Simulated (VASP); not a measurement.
# CsH: vacancies and antisites compared, part 4 of 10

Aim: formation energies of the vacancies and antisites of CsH, in the two limits of its composition. The start is a cell from a database of measured crystal structures.

VASP 6.6.1, plane waves and PAW; the level of theory is named at each step.

So far. Step 6 (Reference Cs): The run ended after 3 ionic steps, 0.001 eV below its first step, once forces and stress met EDIFFG = -0.02. Step 6 (Reference Cs): Energy at zero smearing: -0.92679 eV.

The database entry behind the starting cell differs from later determinations by our own check (0.1 to 0.3 % short, probably kX units), so it need not match the best structure at ambient conditions.

## (7) Relaxing the atoms

This step: PBEsol; plane waves and PAW (H) (VASP 6.6.1).

System of this step: H2. The cell holds 2 atoms: 2 H. Cell: a = 11.000 Å, b = 11.500 Å, c = 13.000 Å, α = 90.0°, β = 90.0°, γ = 90.0°. Vacuum lies along a, b and c.

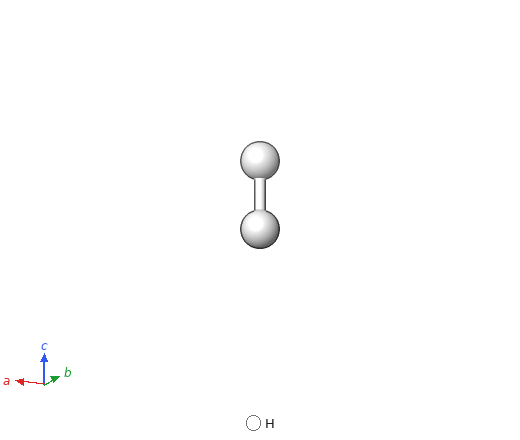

The cell of this step (hydrogen white).

The reference for H is the H2 molecule, relaxed in a box at the cutoff of the large cell.

File INCAR:

```
SYSTEM = H
PREC = Normal
ENCUT = 300
EDIFF = 1E-05
NELM = 120
ISMEAR = 0
SIGMA = 0.01
LREAL = Auto
ALGO = Fast
GGA = PS
NBANDS = 7
LORBIT = 11
LWAVE = .FALSE.
LCHARG = .FALSE.
NCORE = 8
IBRION = 2
NSW = 20
ISIF = 2
EDIFFG = -0.03
POTIM = 0.4
MAXMIX = 40
ISYM = 0
```

File POSCAR:

```
H
1.0
   11.0000000000      0.0000000000      0.0000000000
    0.0000000000     11.5000000000      0.0000000000
    0.0000000000      0.0000000000     13.0000000000
H
2
Direct
    0.5000000000      0.5000000000      0.4715384600
    0.5000000000      0.5000000000      0.5284615400
```

File KPOINTS:

```
Automatic mesh
0
Gamma
1 1 1
0 0 0
```

Potentials, in the order of the species: H (PBE family, release 64).

On the command line:

```
> mpirun -np 8 vasp_gam
```

Output:

```text
[banner, memory and clock lines left out]
running    8 mpi-ranks, on    1 nodes
 distrk:  each k-point on    8 cores,    1 groups
 distr:  one band on    8 cores,    1 groups

 POSCAR found type information on POSCAR H
 POSCAR found :  1 types and       2 ions
 [... a notice as in an earlier step ...]

 [... a notice as in an earlier step ...]

 [... a notice as in an earlier step ...]

 LDA part: xc-table for (Slater+PW92), standard interpolation
 POSCAR, INCAR and KPOINTS ok, starting setup
 FFT: planning ... GRIDC
 FFT: planning ... GRID_SOFT
 FFT: planning ... GRID
 WAVECAR not read
 entering main loop
       N       E                     dE             d eps       ncg     rms          rms(c)
DAV:   1    -0.269637378009E+01   -0.26964E+01   -0.46733E+02    21   0.948E+01
DAV:   2    -0.709822623316E+01   -0.44019E+01   -0.44019E+01    21   0.269E+01
DAV:   3    -0.711108322801E+01   -0.12857E-01   -0.12857E-01    28   0.200E+00
DAV:   4    -0.711108418525E+01   -0.95724E-06   -0.95724E-06    14   0.178E-02
DAV:   5    -0.711108418882E+01   -0.35735E-08   -0.35733E-08    21   0.116E-03    0.442E+00
RMM:   6    -0.668922460642E+01    0.42186E+00   -0.15469E-01    14   0.148E+00    0.246E+00
RMM:   7    -0.646380355040E+01    0.22542E+00   -0.41349E-01    14   0.255E+00    0.325E-01
RMM:   8    -0.646823140040E+01   -0.44278E-02   -0.90582E-03    14   0.473E-01    0.305E-01
RMM:   9    -0.646431245291E+01    0.39189E-02   -0.54290E-03    14   0.320E-01    0.594E-02
RMM:  10    -0.646727131219E+01   -0.29589E-02   -0.30201E-03    14   0.210E-01    0.570E-02
RMM:  11    -0.646748575547E+01   -0.21444E-03   -0.14487E-04    14   0.603E-02    0.334E-02
RMM:  12    -0.646892791918E+01   -0.14422E-02   -0.38283E-04    14   0.699E-02    0.249E-02
RMM:  13    -0.646905348826E+01   -0.12557E-03   -0.17552E-05    14   0.159E-02    0.322E-03
RMM:  14    -0.646927146376E+01   -0.21798E-03   -0.16498E-05    14   0.149E-02    0.717E-03
RMM:  15    -0.646928965006E+01   -0.18186E-04   -0.16539E-06    13   0.466E-03    0.929E-04
RMM:  16    -0.646932875727E+01   -0.39107E-04   -0.10390E-06    13   0.405E-03    0.161E-03
RMM:  17    -0.646933378155E+01   -0.50243E-05    0.00000E+00    12   0.118E-03
   1 F= -.64693338E+01 E0= -.64693338E+01  d E =-.646933E+01
 curvature:   0.00 expect dE= 0.000E+00 dE for cont linesearch  0.000E+00
 trial: gam= 0.00000 g(F)=  0.339E-01 g(S)=  0.000E+00 ort = 0.000E+00 (trialstep = 0.100E+01)
 search vector abs. value=  0.339E-01
 bond charge predicted
       N       E                     dE             d eps       ncg     rms          rms(c)
DAV:   1    -0.646385330296E+01    0.54755E-02   -0.74797E-01    14   0.456E+00    0.405E-01
RMM:   2    -0.645981740695E+01    0.40359E-02   -0.36238E-03    14   0.253E-01    0.171E-01
RMM:   3    -0.646014550400E+01   -0.32810E-03   -0.28513E-03    14   0.193E-01    0.226E-02
RMM:   4    -0.646029225031E+01   -0.14675E-03   -0.12761E-04    14   0.586E-02    0.593E-03
RMM:   5    -0.646036898092E+01   -0.76731E-04   -0.11889E-05    14   0.195E-02    0.110E-03
RMM:   6    -0.646040228990E+01   -0.33309E-04   -0.27666E-06    13   0.770E-03    0.184E-03
RMM:   7    -0.646042277920E+01   -0.20489E-04   -0.26253E-06    13   0.634E-03    0.334E-03
RMM:   8    -0.646042848174E+01   -0.57025E-05   -0.72577E-07    13   0.281E-03
   2 F= -.64604285E+01 E0= -.64604285E+01  d E =0.890530E-02
 trial-energy change:    0.008905  1 .order    0.006620   -0.033896    0.047135
 step:   0.3785(harm=  0.4183)  dis= 0.00968  next Energy=    -6.475625 (dE=-0.629E-02)
 bond charge predicted
       N       E                     dE             d eps       ncg     rms          rms(c)
DAV:   1    -0.647686040832E+01   -0.16438E-01   -0.28241E-01    14   0.276E+00    0.244E-01
RMM:   2    -0.647557733659E+01    0.12831E-02   -0.35174E-03    14   0.217E-01    0.499E-03
RMM:   3    -0.647560730626E+01   -0.29970E-04   -0.13759E-04    14   0.547E-02    0.689E-03
RMM:   4    -0.647561256795E+01   -0.52617E-05   -0.10172E-05    14   0.162E-02
   3 F= -.64756126E+01 E0= -.64756126E+01  d E =-.627879E-02
 curvature:  -0.21 expect dE=-0.118E-06 dE for cont linesearch -0.118E-06
 trial: gam= 0.00000 g(F)=  0.567E-06 g(S)=  0.000E+00 ort =-0.139E-03 (trialstep = 0.876E+00)
 search vector abs. value=  0.567E-06
 reached required accuracy - stopping structural energy minimisation
```

The job ended after 2 s (8 MPI ranks of AMD EPYC 9R45, shared host; peak memory 0.9 GiB; 11 s of CPU time).

Parts of OUTCAR (step 7):

```text
   k-points           NKPTS =      1   k-points in BZ     NKDIM =      1   number of bands    NBANDS=      7

   ENCUT  =  300.0 eV  22.05 Ry    4.70 a.u.  15.53 16.24 18.36*2*pi/ulx,y,z

   NELECT =       2.0000    total number of electrons

 E-fermi : -10.0291

 k-point     1 :       0.0000    0.0000    0.0000
  band No.  band energies     occupation
      1     -10.0949      2.00000
      2      -0.1262      0.00000
      3       0.2767      0.00000
      4       0.7812      0.00000
      5       0.7931      0.00000
      6       0.8674      0.00000
    ...

  Total       -0.3178236     -0.3198327     -0.3480453     -0.0000000      0.0000000      0.0000000
  in kB       -0.3096441     -0.3116015     -0.3390880     -0.0000000      0.0000000      0.0000000
  external PRESSURE =      -0.3201112 kB  Pullay stress =       0.0000000 kB

 POSITION                                       TOTAL-FORCE (eV/Angst)
 -----------------------------------------------------------------------------------
      5.50000      5.75000      6.12032        -0.000000     -0.000000      0.002710
      5.50000      5.75000      6.87968         0.000000      0.000000     -0.002710
 -----------------------------------------------------------------------------------
    total drift:                                0.000000     -0.000000     -0.000005

  FREE ENERGIE OF THE ION-ELECTRON SYSTEM (eV)
  ---------------------------------------------------
  free  energy   TOTEN  =        -6.4756125680 eV

  energy  without entropy=       -6.4756125680  energy(sigma->0) =       -6.47561257

[... 2 parts as in an earlier step ...]

[... 6 further parts left out ...]
```

CONTCAR:

```
H
   1.00000000000000
    11.0000000000000000    0.0000000000000000    0.0000000000000000
     0.0000000000000000   11.5000000000000000    0.0000000000000000
     0.0000000000000000    0.0000000000000000   13.0000000000000000
  H
     2
Direct
     0.4999999999956365    0.5000000000030100    0.4707938406780415
     0.5000000000043635    0.4999999999969900    0.5292061593219585
```

Relaxation path:

```csv
step,energy less that of the first step (eV),largest force (eV/Å)
1,0.0000,0.6627
2,0.0089,0.9215
3,-0.0063,0.0027
```

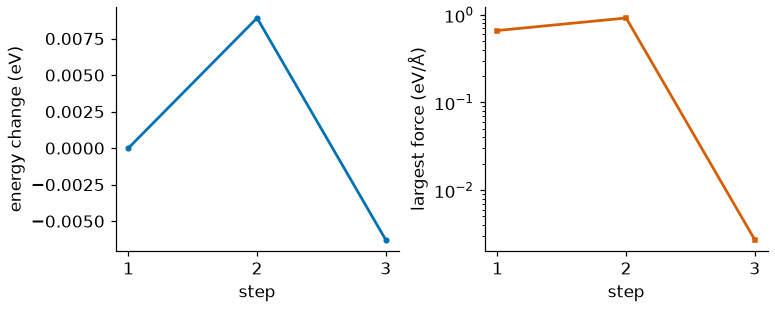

Energy and largest force along the relaxation.

Final coordinates:

```xyz
2
Lattice="11.0000 0.0000 0.0000 0.0000 11.5000 0.0000 0.0000 0.0000 13.0000" Properties=species:S:1:pos:R:3
H     5.5000    5.7500    6.1203
H     5.5000    5.7500    6.8797
```

This step gave:

* electronic cycles: 29
* electrons: 2
* free energy (TOTEN): -6.476 eV
* gap between the highest filled and lowest empty level: 9.969 eV

The run ended after 3 ionic steps, 0.006 eV below its first step, once the forces on the free atoms met EDIFFG = -0.03.

Energy at zero smearing: -6.47561 eV.

## (8) The defect cell, 53 atoms, spin collinear, charge 0

This step: PBEsol, spin-polarised, with small moments to start from; plane waves and PAW (Cs_sv, H) (VASP 6.6.1).

System of this step: Cs26H27. The cell holds 53 atoms: 26 Cs and 27 H. Cell: a = 13.214 Å, b = 13.214 Å, c = 13.214 Å, α = 60.0°, β = 60.0°, γ = 60.0°. It derives from CsH. Nearest the centre at fractional (0.000, 0.000, 0.000): H47 at 3.08 Å, H33 at 3.10 Å, H35 at 3.12 Å, H45 at 3.13 Å, H29 at 3.13 Å, H51 at 3.14 Å, Cs2 at 4.40 Å, Cs6 at 4.40 Å.

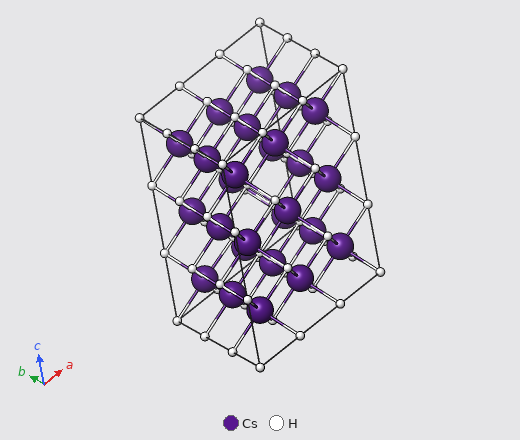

The cell of this step (caesium purple, hydrogen white). Bonds to atoms that aren't drawn are left out. Some periodic images of atoms are drawn too.

Atoms within 3.3 Å of the defect's centre start slightly displaced, with symmetry off, so that a distortion can develop. The atoms relax at the host's fixed cell.

File INCAR:

```
SYSTEM = Cs26H27
PREC = Normal
ENCUT = 300
EDIFF = 1E-05
NELM = 120
ISMEAR = 0
SIGMA = 0.05
LREAL = Auto
ALGO = Fast
GGA = PS
ISPIN = 2
MAGMOM = 0 0 0 0 0 0 0 0 0 0 0 0 0 0 0 0 0 0 0 0 0 0 0 0 0 0 0 0 0 0 0 0 0.6 0 0.6 0 0 0 0 0 0 0 0 0 0.6 0 0.6 0 0 0 0 0 0
LORBIT = 11
LWAVE = True
LCHARG = .TRUE.
NCORE = 8
IBRION = 2
NSW = 50
ISIF = 2
EDIFFG = -0.03
POTIM = 0.4
MAXMIX = 40
ISYM = 0
```

File POSCAR:

```
Cs26H27
1.0
    0.0000000000      9.3435287496      9.3435287496
    9.3435287496      0.0000000000      9.3435287496
    9.3435287496      9.3435287496      0.0000000000
Cs H
26 27
Direct
    0.0000000000      0.0000000000      0.3333333300
    0.0000000000      0.0000000000      0.6666666700
    0.0000000000      0.3333333300      0.0000000000
    0.0000000000      0.3333333300      0.3333333300
    0.0000000000      0.3333333300      0.6666666700
    0.0000000000      0.6666666700      0.0000000000
    0.0000000000      0.6666666700      0.3333333300
    0.0000000000      0.6666666700      0.6666666700
    0.3333333300      0.0000000000      0.0000000000
    0.3333333300      0.0000000000      0.3333333300
    0.3333333300      0.0000000000      0.6666666700
    0.3333333300      0.3333333300      0.0000000000
    0.3333333300      0.3333333300      0.3333333300
    0.3333333300      0.3333333300      0.6666666700
    0.3333333300      0.6666666700      0.0000000000
    0.3333333300      0.6666666700      0.3333333300
    0.3333333300      0.6666666700      0.6666666700
    0.6666666700      0.0000000000      0.0000000000
    0.6666666700      0.0000000000      0.3333333300
    0.6666666700      0.0000000000      0.6666666700
    0.6666666700      0.3333333300      0.0000000000
    0.6666666700      0.3333333300      0.3333333300
    0.6666666700      0.3333333300      0.6666666700
    0.6666666700      0.6666666700      0.0000000000
    0.6666666700      0.6666666700      0.3333333300
    0.6666666700      0.6666666700      0.6666666700
    0.1666666700      0.1666666700      0.1666666700
    0.1666666700      0.1666666700      0.5000000000
    0.1706628900      0.1645364300      0.8313612200
    0.1666666700      0.5000000000      0.1666666700
    0.1666666700      0.5000000000      0.5000000000
    0.1666666700      0.5000000000      0.8333333300
    0.1633150000      0.8323786400      0.1681383300
    0.1666666700      0.8333333300      0.5000000000
    0.1666072200      0.8361959200      0.8299432300
    0.5000000000      0.1666666700      0.1666666700
    0.5000000000      0.1666666700      0.5000000000
    0.5000000000      0.1666666700      0.8333333300
    0.5000000000      0.5000000000      0.1666666700
    0.5000000000      0.5000000000      0.5000000000
    0.5000000000      0.5000000000      0.8333333300
    0.5000000000      0.8333333300      0.1666666700
    0.5000000000      0.8333333300      0.5000000000
    0.5000000000      0.8333333300      0.8333333300
    0.8348582500      0.1650970800      0.1693878700
    0.8333333300      0.1666666700      0.5000000000
    0.8396483000      0.1614421400      0.8309633900
    0.8333333300      0.5000000000      0.1666666700
    0.8333333300      0.5000000000      0.5000000000
    0.8333333300      0.5000000000      0.8333333300
    0.8325669800      0.8313717900      0.1677010400
    0.8333333300      0.8333333300      0.5000000000
    0.8333333300      0.8333333300      0.8333333300
```

KPOINTS is that of step 7.

Potentials, in the order of the species: Cs_sv and H (PBE family, release 64).

On the command line:

```
> mpirun -np 8 vasp_gam
```

Output:

```text
[banner, memory and clock lines left out]
running    8 mpi-ranks, on    1 nodes
 distrk:  each k-point on    8 cores,    1 groups
 distr:  one band on    8 cores,    1 groups

 POSCAR found type information on POSCAR CsH
 POSCAR found :  2 types and      53 ions
 [... a notice as in an earlier step ...]

 [... a notice as in an earlier step ...]

 LDA part: xc-table for (Slater+PW92), standard interpolation
 POSCAR, INCAR and KPOINTS ok, starting setup
 FFT: planning ... GRIDC
 FFT: planning ... GRID_SOFT
 FFT: planning ... GRID
 WAVECAR not read
 entering main loop
       N       E                     dE             d eps       ncg     rms          rms(c)
DAV:   1     0.215198878389E+04    0.21520E+04   -0.84926E+04   664   0.927E+02
DAV:   2     0.167199984287E+03   -0.19848E+04   -0.19328E+04   920   0.219E+02
DAV:   3    -0.129025281603E+03   -0.29623E+03   -0.29533E+03   704   0.931E+01
DAV:   4    -0.137511503040E+03   -0.84862E+01   -0.84614E+01   728   0.188E+01
DAV:   5    -0.137614958434E+03   -0.10346E+00   -0.10342E+00   704   0.213E+00    0.173E+01
RMM:   6    -0.122748731151E+03    0.14866E+02   -0.19571E+01   634   0.447E+00    0.826E+00
RMM:   7    -0.120037813028E+03    0.27109E+01   -0.28752E+01   740   0.500E+00    0.414E+00
RMM:   8    -0.119988554673E+03    0.49258E-01   -0.93852E-01   642   0.146E+00    0.282E+00
RMM:   9    -0.120111397834E+03   -0.12284E+00   -0.51709E-01   652   0.811E-01    0.300E+00
RMM:  10    -0.120190195051E+03   -0.78797E-01   -0.20834E-01   658   0.611E-01    0.200E+00
RMM:  11    -0.120191068699E+03   -0.87365E-03   -0.70839E-02   660   0.293E-01    0.142E+00
RMM:  12    -0.120192850115E+03   -0.17814E-02   -0.78795E-02   711   0.295E-01    0.112E+00
RMM:  13    -0.120193084841E+03   -0.23473E-03   -0.22348E-02   697   0.151E-01    0.381E-01
RMM:  14    -0.120197745388E+03   -0.46605E-02   -0.59392E-03   689   0.911E-02    0.599E-01
RMM:  15    -0.120199181777E+03   -0.14364E-02   -0.40401E-03   655   0.559E-02    0.353E-01
RMM:  16    -0.120201355133E+03   -0.21734E-02   -0.66181E-03   756   0.843E-02    0.223E-01
RMM:  17    -0.120202337006E+03   -0.98187E-03   -0.12670E-03   671   0.429E-02    0.292E-01
RMM:  18    -0.120202862880E+03   -0.52587E-03   -0.14951E-03   659   0.408E-02    0.265E-01
RMM:  19    -0.120203013664E+03   -0.15078E-03   -0.58162E-04   648   0.282E-02    0.196E-01
RMM:  20    -0.120202937879E+03    0.75785E-04   -0.18265E-04   530   0.140E-02    0.106E-01
RMM:  21    -0.120202948971E+03   -0.11091E-04   -0.17872E-04   542   0.131E-02    0.340E-02
RMM:  22    -0.120202968623E+03   -0.19652E-04   -0.31113E-05   417   0.665E-03    0.304E-02
RMM:  23    -0.120203000040E+03   -0.31417E-04   -0.37683E-05   414   0.644E-03    0.401E-02
RMM:  24    -0.120202999819E+03    0.22093E-06   -0.52811E-06   257   0.281E-03
   1 F= -.12020300E+03 E0= -.12018376E+03  d E =-.120203E+03  mag=     0.3361
 curvature:   0.00 expect dE= 0.000E+00 dE for cont linesearch  0.000E+00
 trial: gam= 0.00000 g(F)=  0.292E-01 g(S)=  0.000E+00 ort = 0.000E+00 (trialstep = 0.100E+01)
 search vector abs. value=  0.292E-01
 bond charge predicted
       N       E                     dE             d eps       ncg     rms          rms(c)
DAV:   1    -0.120229318300E+03   -0.26318E-01   -0.11442E+00   656   0.199E+00    0.135E-01
RMM:   2    -0.120231450323E+03   -0.21320E-02   -0.25353E-02   671   0.297E-01    0.160E-01
RMM:   3    -0.120231517074E+03   -0.66751E-04   -0.29163E-03   643   0.100E-01    0.668E-02
RMM:   4    -0.120231502262E+03    0.14811E-04   -0.45007E-04   624   0.368E-02    0.305E-02
RMM:   5    -0.120231508640E+03   -0.63778E-05   -0.15573E-04   602   0.221E-02    0.136E-02
RMM:   6    -0.120231514700E+03   -0.60596E-05   -0.27484E-05   417   0.918E-03
   2 F= -.12023151E+03 E0= -.12021221E+03  d E =-.285149E-01  mag=     0.3399
[... from here on, the cycles between the ionic steps are left out ...]
   3 F= -.12030633E+03 E0= -.12028729E+03  d E =-.103328E+00  mag=     0.3523
   4 F= -.12041304E+03 E0= -.12039558E+03  d E =-.210040E+00  mag=     0.3873
   5 F= -.12042451E+03 E0= -.12040657E+03  d E =-.221509E+00  mag=    -0.0351
   6 F= -.12046522E+03 E0= -.12045318E+03  d E =-.262219E+00  mag=    -0.9751
   7 F= -.12046565E+03 E0= -.12045371E+03  d E =-.262647E+00  mag=    -0.9628
   8 F= -.12048437E+03 E0= -.12047358E+03  d E =-.187277E-01  mag=    -0.9840
   9 F= -.12051895E+03 E0= -.12051086E+03  d E =-.533069E-01  mag=    -0.9850
  10 F= -.12049047E+03 E0= -.12048540E+03  d E =-.248242E-01  mag=    -0.9869
  11 F= -.12052455E+03 E0= -.12051762E+03  d E =-.589067E-01  mag=    -0.9858
 curvature:  -1.86 expect dE=-0.137E-02 dE for cont linesearch -0.406E-05
 trial: gam= 0.08812 g(F)=  0.737E-03 g(S)=  0.000E+00 ort = 0.110E-03 (trialstep = 0.807E+01)
 search vector abs. value=  0.799E-03
 bond charge predicted
       N       E                     dE             d eps       ncg     rms          rms(c)
DAV:   1    -0.120521322774E+03    0.32373E-02   -0.32618E+00   656   0.345E+00    0.225E-01
RMM:   2    -0.120529032050E+03   -0.77093E-02   -0.86131E-02   681   0.576E-01    0.122E-01
RMM:   3    -0.120529039785E+03   -0.77354E-05   -0.80367E-03   642   0.187E-01    0.905E-02
RMM:   4    -0.120528899971E+03    0.13981E-03   -0.15171E-03   656   0.736E-02    0.664E-02
RMM:   5    -0.120529112883E+03   -0.21291E-03   -0.11505E-03   646   0.586E-02    0.132E-01
RMM:   6    -0.120529006865E+03    0.10602E-03   -0.40553E-04   632   0.366E-02    0.619E-02
RMM:   7    -0.120528878849E+03    0.12802E-03   -0.28797E-04   614   0.284E-02    0.179E-02
RMM:   8    -0.120528878042E+03    0.80661E-06   -0.24472E-04   610   0.243E-02    0.194E-02
RMM:   9    -0.120528873934E+03    0.41082E-05   -0.18032E-05   387   0.824E-03
  12 F= -.12052887E+03 E0= -.12052237E+03  d E =-.432003E-02  mag=    -0.9923
 trial-energy change:   -0.004320  1 .order   -0.004318   -0.006027   -0.002609
 step:  14.2374(harm= 14.2374)  dis= 0.01690  next Energy=  -120.529868 (dE=-0.531E-02)
 reached required accuracy - stopping structural energy minimisation
 writing wavefunctions
```

Wall time 2.5 min (8 MPI ranks); peak memory 1.4 GiB; 20 min of CPU time.

(Part 4 of 10 ends here.)

[Lines on the potential files, build, host, timing and source positions are cut from VASP's logs without a mark.]

[Logs are printed without paths, hosts, clocks, repeated set-up lines and the standing remarks that a program may print on its own settings, such as how far it seeks lower states.]

[Hosts, paths, dates, database ids (printed as entryN), source tags and the programs' standing remarks are cut or masked in the printed files.]

[Runs that stopped without an error message from VASP are left out.]

[In band tables of VASP the shares of atoms and orbitals are scaled to a sum of 1 inside the atoms' spheres.]
